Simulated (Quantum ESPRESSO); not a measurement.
# The O K absorption edge of IrO₂ with and without a core hole

IrO₂, tetragonal, space group P4₂/mnm (No. 136), with a = 4.505 Å and c = 3.159 Å. Nearest to the absorbing atom are three Ir at 1.96 to 2.00 Å. The O K edge was computed with PBE in Quantum ESPRESSO's XSpectra, from dipole transitions into the empty bands. The lines are broadened by a Lorentzian of 0.4 eV half width that widens to 1.75 eV at 25 eV.

Both curves are for the same site and scaled to the same mean over the first 17 eV, so a change of the whole doesn't show. Each counts energy from its own Fermi level.

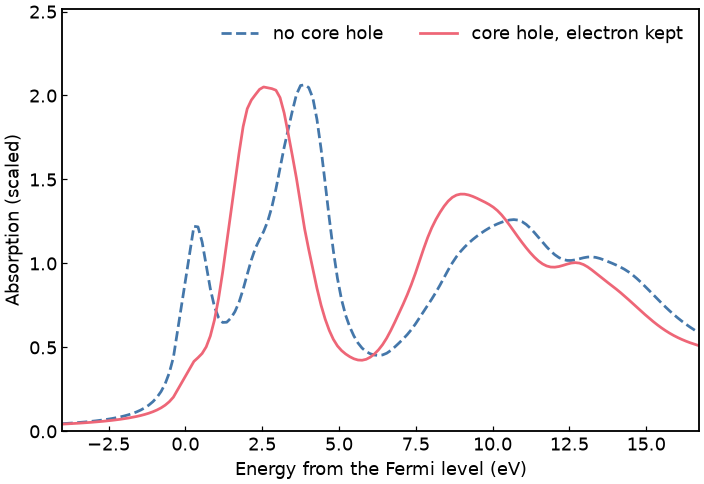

Point by point the curves differ by up to 49 % of the greatest height. In a metal the hole can pull levels below the Fermi level, where they fill and no longer absorb. A strong maximum moves from 3.8 to 2.6 eV. With holes 6.4 Å apart the shape may not be converged with the size of the cell. At the upper end the intensity may be too low, as the partial waves used there are incomplete.

Wall times of the underlying runs (PBE, IrO2, cutoff 50 Ry), all on 4 MPI ranks of Arm Neoverse V1, shared host:

| program | run | atoms | k-mesh | core hole | wall time |
| --- | --- | --- | --- | --- | --- |
| Quantum ESPRESSO's pw.x | SCF | 6 | 6×6×8 | – | 40 s |
| Quantum ESPRESSO's xspectra.x | absorption spectrum | 6 | 7×7×9 | – | 2 min |
| Quantum ESPRESSO's pw.x | SCF | 24 | 5×5×5 | XCH | 10 min |
| Quantum ESPRESSO's xspectra.x | absorption spectrum | 24 | 5×5×5 | XCH | 12 min |

Each time is that of one step. Some steps read the files of earlier runs, which need not all be listed here.

[This study's Quantum ESPRESSO runs used version 7.5.]
